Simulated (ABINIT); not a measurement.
# Completion of the band sum in GW: CdTe (F-43m)

Aim: few bands, with and without a completion of the sum over empty states, for CdTe (F-43m).

Method: PBE and many-body steps on it, plane waves, in ABINIT 10.8.3.

**1. Set-up**

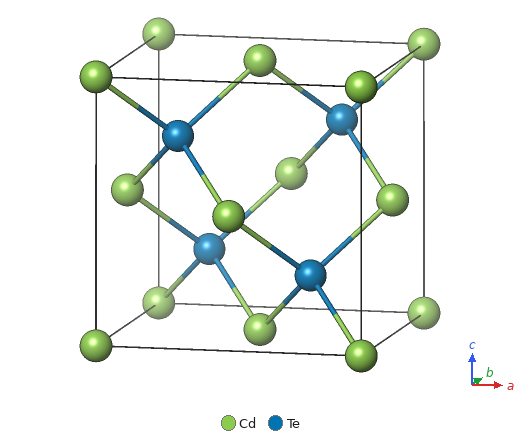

Start, viewed slightly off an axis; cadmium green, tellurium blue. This picture shows the conventional cell, with its axes. Bonds to atoms that aren't drawn are left out. Some periodic images of atoms are drawn too.

The cell and positions come from the Crystallography Open Database and are kept as given unless a step says otherwise. Spin-orbit coupling is left out unless a step names it.

**2. Empty states on the mesh, 4×4×4 mesh, 243 bands**

This step: ABINIT 10.8.3; DFT, PBE, plane waves, norm-conserving pseudopotentials.

The sums over transitions need many empty states on a uniform mesh; this step solves for them.

File run.abi:

```
acell 3*1.0 Angstrom
rprim 
  0.000000000000 3.240000000000 3.240000000000
  3.240000000000 0.000000000000 3.240000000000
  3.240000000000 3.240000000000 0.000000000000
ntypat 2
znucl 48 52
natom 2
typat 1 2
xred 
  0.000000000000 0.000000000000 0.000000000000
  0.250000000000 0.250000000000 0.250000000000
pp_dirpath "pseudos"
pseudos "Cd.upf, Te.upf"
ecut 47
ngkpt 4 4 4
nshiftk 1
shiftk 0 0 0
kptopt 1
chksymbreak 0
iscf -2
irdden 1
istwfk *1
nband 243
nbdbuf 22
tolwfr 1e-09
nstep 60
prtvol 0
indata_prefix "in"
outdata_prefix "out"
tmpdata_prefix "tmp"
```

The run is started by

```console
OMP_NUM_THREADS=1 mpirun -n 4 abinit run.abi > log
```

Numbers of over 12 decimals in the logs are rounded to 6 here.

Log:

```text
.Version 10.8.3 of ABINIT. v10.8.2 released Aug 2026.

 Symmetries : space group F-4 3 m (#216); Bravais cF (face-center cubic)
[... echo of the input left out ...]
== DATASET  1 ==================================================================
-   mpi_nproc: 4, omp_nthreads: 1 (-1 if OMP is not activated)

--- !DatasetInfo
iteration_state: {dtset: 1, }
dimensions: {natom: 2, nkpt: 8, mband: 243, nsppol: 1, nspinor: 1, nspden: 1, mpw: 7120, }
cutoff_energies: {ecut:  47.0, pawecutdg:  -1.0, }
[...]
4.45731    4.45731    4.47897    4.48463    4.48463    4.48463    4.48882    4.48882
   4.50738    4.50738    4.50738    4.52006    4.52437    4.52437    4.52438    4.53464
   4.54388    4.54389    4.61297
 prteigrs : prtvol=0 or 1, do not print more k-points.

== END DATASET(S) ==============================================================
================================================================================

 -outvars: echo values of variables after computation  --------
            nband         243
             nkpt           8
          spgroup         216
 [... the other variables as echoed above ...]

 Calculation completed.
```

The job ended after 3.8 min (4 MPI ranks of Arm Neoverse V1, shared host; peak memory 0.59 GiB; 15 min of CPU time).

This step gave:

| Item | Value |
| --- | --- |
| gap | 0.7714 eV |
| k of the valence top | 0, 0, 0 |
| k of the conduction bottom | 0, 0, 0 |
| least direct gap | 0.7714 eV |
| k points computed | 8 |
| lowest point of the top converged band, above the valence top | 111.6238 eV |

On this mesh the gap is 0.771 eV.

The density comes from a self-consistent run that is not shown.

**3. Screening, 4×4×4 mesh, 221 bands, screening to 190.5 eV**

The RPA dielectric matrix is built and inverted for each q.

This step: RPA screening on PBE, plane waves, norm-conserving pseudopotentials.

Changes to run.abi since step 2:

```diff
@@ -20,10 +20,11 @@
 chksymbreak 0
-iscf -2
-irdden 1
 istwfk *1
-nband 243
-nbdbuf 22
-tolwfr 1e-09
-nstep 60
-prtvol 0
+occopt 1
+irdwfk 1
+optdriver 3
+nband 221
+ecuteps 7
+inclvkb 2
+awtr 1
+symchi 1
 indata_prefix "in"
```

Log:

```text
.Version 10.8.3 of ABINIT. v10.8.2 released Aug 2026.

 Symmetries : space group F-4 3 m (#216); Bravais cF (face-center cubic)
[... echo of the input left out ...]
== DATASET  1 ==================================================================
-   mpi_nproc: 4, omp_nthreads: 1 (-1 if OMP is not activated)

--- !DatasetInfo
iteration_state: {dtset: 1, }
dimensions: {natom: 2, nkpt: 8, mband: 221, nsppol: 1, nspinor: 1, nspden: 1, mpw: 7120, }
cutoff_energies: {ecut:  47.0, pawecutdg:  -1.0, }
electrons: {nelect:   3.60000000E+01, charge:   0.00000000E+00, occopt:   1.00000000E+00, tsmear:   1.00000000E-02, }

 SCREENING: Calculation of the susceptibility and dielectric matrices

 Based on a program developped by R.W. Godby, V. Olevano, G. Onida, and L. Reining.
 Incorporated in ABINIT by V. Olevano, G.-M. Rignanese, and M. Torrent.
.Using double precision arithmetic ; gwpc =  8

[... cell and pseudopotentials left out ...]
--------------------------------------------------------------------------------

 ==== K-mesh for the wavefunctions ====
 Number of points in the irreducible wedge :     8
[... list of points left out ...]
 Together with 24 symmetry operations and time-reversal symmetry
 yields    64 points in the full Brillouin Zone.

 ==== Q-mesh for the screening function ====
 Number of points in the irreducible wedge :     8
[... list of points left out ...]
 Together with 24 symmetry operations and time-reversal symmetry
 yields    64 points in the full Brillouin Zone.

 setmesh: FFT mesh size selected  =    40x   40x   40
          total number of points  =        64000

 vcoul_init : cutoff-mode = AUXILIARY_FUNCTION
 q-points for optical limit:   1
     1)      0.000010    0.000020    0.000030

- screening: taking advantage of time-reversal symmetry
- Maximum band index for partially occupied states nbvw = 18
- Remaining bands to be divided among processors   nbcw = 203
- Number of bands treated by each node ~50

 Number of electrons calculated from density =   36.0000; Expected =   36.0000
 average of density, n =  0.078423
 r_s =    1.4493
 omega_plasma =   27.0132 [eV]

 calculating chi0 at frequencies [eV] :
  1    0.000000E+00    0.000000E+00
  2    0.000000E+00    2.701320E+01

--------------------------------------------------------------------------------
  q-point number  1        q = ( 0.000000, 0.000000, 0.000000) [r.l.u.]
--------------------------------------------------------------------------------
[... chi0 elements left out ...]
 For q-point:  0.000010 0.000020 0.000030
  dielectric constant =  28.4899
  dielectric constant without local fields =  29.8335

  Average fulfillment of the sum rule on Im[epsilon] for q-point    1 :     88.17  [%]
[... wings left out ...]
  q-point number  2        q = ( 0.250000, 0.000000, 0.000000) [r.l.u.]
--------------------------------------------------------------------------------
[... chi0 elements left out ...]
  Average fulfillment of the sum rule on Im[epsilon] for q-point    2 :    103.60  [%]

 [... 6 further q-points ...]
```

It took 4.5 min on 4 MPI ranks; peak memory 2.9 GiB; 18 min of CPU time.

This step gave:

* ε∞ with local fields, on this mesh, along the program's q direction: 28.49
* the same without local fields: 29.83
* plasma frequency: 27.01 eV
* plane waves in the screening matrix: 411

Local fields lower ε∞ by 5 %.

**4. 221 bands**

The self-energy is evaluated for the states that the input lists, and the levels follow from it, in one-shot runs by the linearised quasiparticle equation.

This step: G0W0 on PBE, plane waves, norm-conserving pseudopotentials.

Changes to run.abi since step 3:

```diff
@@ -23,8 +23,15 @@
 irdwfk 1
-optdriver 3
+optdriver 4
 nband 221
+gwcalctyp 0
+ecutsigx 47
+symsigma 1
+nkptgw 1
+kptgw 
+  0.0000000000 0.0000000000 0.0000000000
+bdgw 
+  16 22
 ecuteps 7
-inclvkb 2
-awtr 1
-symchi 1
+irdscr 1
+ppmodel 1
 indata_prefix "in"
```

Log:

```text
.Version 10.8.3 of ABINIT. v10.8.2 released Aug 2026.

 Symmetries : space group F-4 3 m (#216); Bravais cF (face-center cubic)
[... echo of the input left out ...]
== DATASET  1 ==================================================================
-   mpi_nproc: 4, omp_nthreads: 1 (-1 if OMP is not activated)

--- !DatasetInfo
iteration_state: {dtset: 1, }
dimensions: {natom: 2, nkpt: 8, mband: 221, nsppol: 1, nspinor: 1, nspden: 1, mpw: 7120, }
cutoff_energies: {ecut:  47.0, pawecutdg:  -1.0, }
electrons: {nelect:   3.60000000E+01, charge:   0.00000000E+00, occopt:   1.00000000E+00, tsmear:   1.00000000E-02, }

 SIGMA: Calculation of the GW corrections

 Based on a program developped by R.W. Godby, V. Olevano, G. Onida, and L. Reining.
 Incorporated in ABINIT by V. Olevano, G.-M. Rignanese, and M. Torrent.
.Using double precision arithmetic ; gwpc =  8

[... cell and pseudopotentials left out ...]
--------------------------------------------------------------------------------

 ==== K-mesh for the wavefunctions ====
 Number of points in the irreducible wedge :     8
[... list of points left out ...]
 Together with 24 symmetry operations and time-reversal symmetry
 yields    64 points in the full Brillouin Zone.

 ==== Q-mesh for screening function ====
 Number of points in the irreducible wedge :     8
[... list of points left out ...]
 Together with 24 symmetry operations and time-reversal symmetry
 yields    64 points in the full Brillouin Zone.

 vcoul_init : cutoff-mode = AUXILIARY_FUNCTION
 q-points for optical limit:   1
     1)      0.000010    0.000020    0.000030
 setmesh: FFT mesh size selected  =    54x   54x   54
          total number of points  =       157464

 Number of electrons calculated from density =   36.0000; Expected =   36.0000
 average of density, n =  0.078423
 r_s =    1.4493
 omega_plasma =   27.0132 [eV]

 === KS Band Gaps ===
  >>>> For spin  1
   Minimum direct gap =   0.7713 [eV], located at k-point      :   0.0000  0.0000  0.0000
   Fundamental gap    =   0.7713 [eV], Top of valence bands at :   0.0000  0.0000  0.0000
                                       Bottom of conduction at :   0.0000  0.0000  0.0000
 SIGMA fundamental parameters:
 PLASMON POLE MODEL  1
 number of plane-waves for SigmaX                 7119
 number of plane-waves for SigmaC and W            411
 number of plane-waves for wavefunctions          7119
 number of bands                                   221
 number of independent spin polarizations            1
 number of spinorial components                      1
 number of k-points in IBZ                           8
 number of q-points in IBZ                           8
 number of symmetry operations                      24
 number of k-points in BZ                           64
 number of q-points in BZ                           64
 number of frequencies for dSigma/dE                 9
 frequency step for dSigma/dE [eV]                0.25
 number of omega for Sigma on real axis              0
 max omega for Sigma on real axis  [eV]           0.00
 zcut for avoiding poles [eV]                     0.10

 EPSILON^-1 parameters (SCR file):
 dimension of the eps^-1 matrix on file            411
 dimension of the eps^-1 matrix used               411
 number of plane-waves for wavefunctions          7119
 number of bands                                   221
 number of q-points in IBZ                           8
 number of frequencies                               2
 number of real frequencies                          1
 number of imag frequencies                          1

 matrix elements of self-energy operator (all in [eV])

 Perturbative Calculation

--- !SelfEnergy_ee
iteration_state: {dtset: 1, }
kpoint     : [   0.000,    0.000,    0.000, ]
spin       : 1
KS_gap     :    0.771
QP_gap     :    1.858
Delta_QP_KS:    1.086
data: !SigmaeeData |
     Band     E0 <VxcDFT>   SigX SigC(E0)      Z dSigC/dE  Sig(E)    E-E0       E
       16   4.101 -13.619 -16.526   1.514   0.795  -0.258 -14.727  -1.107   2.994
       17   4.101 -13.619 -16.526   1.514   0.795  -0.258 -14.727  -1.107   2.994
       18   4.101 -13.619 -16.526   1.514   0.795  -0.258 -14.727  -1.107   2.994
       19   4.872 -11.612  -7.991  -3.647   0.807  -0.239 -11.633  -0.021   4.851
       20   8.727  -9.965  -5.612  -4.154   0.807  -0.239  -9.804   0.161   8.888
       21   8.727  -9.965  -5.612  -4.154   0.807  -0.239  -9.804   0.161   8.888
       22   8.727  -9.965  -5.612  -4.154   0.807  -0.239  -9.804   0.161   8.888

== END DATASET(S) ==============================================================
================================================================================

 -outvars: echo values of variables after computation  --------
           etotal      0.0000000000E+00
            nband         221
             nkpt           8
          spgroup         216
 [... the other variables as echoed above ...]

 Calculation completed.
```

It took 30 s on 4 MPI ranks; peak memory 2.7 GiB.

Numbers from this step:

| Quantity | Value |
| --- | --- |
| G0W0 gap on the points computed | 1.857 eV |
| starting gap on the mesh | 0.7714 eV |
| k of the valence top | 0, 0, 0 |
| k of the conduction bottom | 0, 0, 0 |
| Z at the valence top | 0.795 |
| Z at the conduction bottom | 0.807 |
| least direct G0W0 gap on the computed points | 1.857 eV |

The gap on the mesh goes from 0.77 eV to 1.86 eV, a correction of +1.09 eV.

**5. Screening, 4×4×4 mesh, 36 bands, screening to 190.5 eV**

This step: RPA screening on PBE, plane waves, norm-conserving pseudopotentials.

Changes to run.abi since step 4:

```diff
@@ -23,15 +23,8 @@
 irdwfk 1
-optdriver 4
-nband 221
-gwcalctyp 0
-ecutsigx 47
-symsigma 1
-nkptgw 1
-kptgw 
-  0.0000000000 0.0000000000 0.0000000000
-bdgw 
-  16 22
+optdriver 3
+nband 36
 ecuteps 7
-irdscr 1
-ppmodel 1
+inclvkb 2
+awtr 1
+symchi 1
 indata_prefix "in"
```

Log:

```text
.Version 10.8.3 of ABINIT. v10.8.2 released Aug 2026.

 Symmetries : space group F-4 3 m (#216); Bravais cF (face-center cubic)
[... echo of the input left out ...]
== DATASET  1 ==================================================================
-   mpi_nproc: 4, omp_nthreads: 1 (-1 if OMP is not activated)

--- !DatasetInfo
iteration_state: {dtset: 1, }
dimensions: {natom: 2, nkpt: 8, mband: 36, nsppol: 1, nspinor: 1, nspden: 1, mpw: 7120, }
cutoff_energies: {ecut:  47.0, pawecutdg:  -1.0, }
electrons: {nelect:   3.60000000E+01, charge:   0.00000000E+00, occopt:   1.00000000E+00, tsmear:   1.00000000E-02, }

 SCREENING: Calculation of the susceptibility and dielectric matrices

 Based on a program developped by R.W. Godby, V. Olevano, G. Onida, and L. Reining.
 Incorporated in ABINIT by V. Olevano, G.-M. Rignanese, and M. Torrent.
.Using double precision arithmetic ; gwpc =  8

[... cell and pseudopotentials left out ...]
--------------------------------------------------------------------------------

 ==== K-mesh for the wavefunctions ====
 Number of points in the irreducible wedge :     8
[... list of points left out ...]
 Together with 24 symmetry operations and time-reversal symmetry
 yields    64 points in the full Brillouin Zone.

 ==== Q-mesh for the screening function ====
 Number of points in the irreducible wedge :     8
[... list of points left out ...]
 Together with 24 symmetry operations and time-reversal symmetry
 yields    64 points in the full Brillouin Zone.

 setmesh: FFT mesh size selected  =    40x   40x   40
          total number of points  =        64000

 vcoul_init : cutoff-mode = AUXILIARY_FUNCTION
 q-points for optical limit:   1
     1)      0.000010    0.000020    0.000030

- screening: taking advantage of time-reversal symmetry
- Maximum band index for partially occupied states nbvw = 18
- Remaining bands to be divided among processors   nbcw = 18
- Number of bands treated by each node ~4

 Number of electrons calculated from density =   36.0000; Expected =   36.0000
 average of density, n =  0.078423
 r_s =    1.4493
 omega_plasma =   27.0132 [eV]

 calculating chi0 at frequencies [eV] :
  1    0.000000E+00    0.000000E+00
  2    0.000000E+00    2.701320E+01

--------------------------------------------------------------------------------
  q-point number  1        q = ( 0.000000, 0.000000, 0.000000) [r.l.u.]
--------------------------------------------------------------------------------
[... chi0 elements left out ...]
 For q-point:  0.000010 0.000020 0.000030
  dielectric constant =  28.0566
  dielectric constant without local fields =  29.6913

  Average fulfillment of the sum rule on Im[epsilon] for q-point    1 :     18.82  [%]
[... wings left out ...]
  q-point number  2        q = ( 0.250000, 0.000000, 0.000000) [r.l.u.]
--------------------------------------------------------------------------------
[... chi0 elements left out ...]
  Average fulfillment of the sum rule on Im[epsilon] for q-point    2 :     31.66  [%]

 [... 6 further q-points ...]
```

Elapsed: 30 s, on 4 MPI ranks; peak memory 1.2 GiB.

Numbers from this step:

```
ε∞ with local fields, on this mesh, along the program's q direction : 28.06
the same without local fields                                       : 29.69
plasma frequency                                                    : 27.01 eV
plane waves in the screening matrix                                 : 411
```

(Continued in part 2 of 2.)

[Paths, hosts, dates, memory and timing lines, banners, echoed tables and standing remarks are left out of the program output.]

[Logs are printed without paths, hosts, clocks, repeated set-up lines and the standing remarks that a program may print on its own settings, such as how far it seeks lower states.]

[Runs of the session that timed out or met a known fault of the program may be left out.]

[Hosts, paths, dates, database ids (printed as entryN), source tags and the programs' standing remarks are cut or masked in the printed files.]

[G0W0 gaps are taken among the corrected bands and points alone; a level outside them can change the order at an edge.]

[Where the unnamed code stands beside ABINIT at settings called matched, ABINIT's density can come from a denser mesh and the files from another edition; pairs whose starting gaps differed by over 0.03 eV were left out, so agreement reads better than it is.]
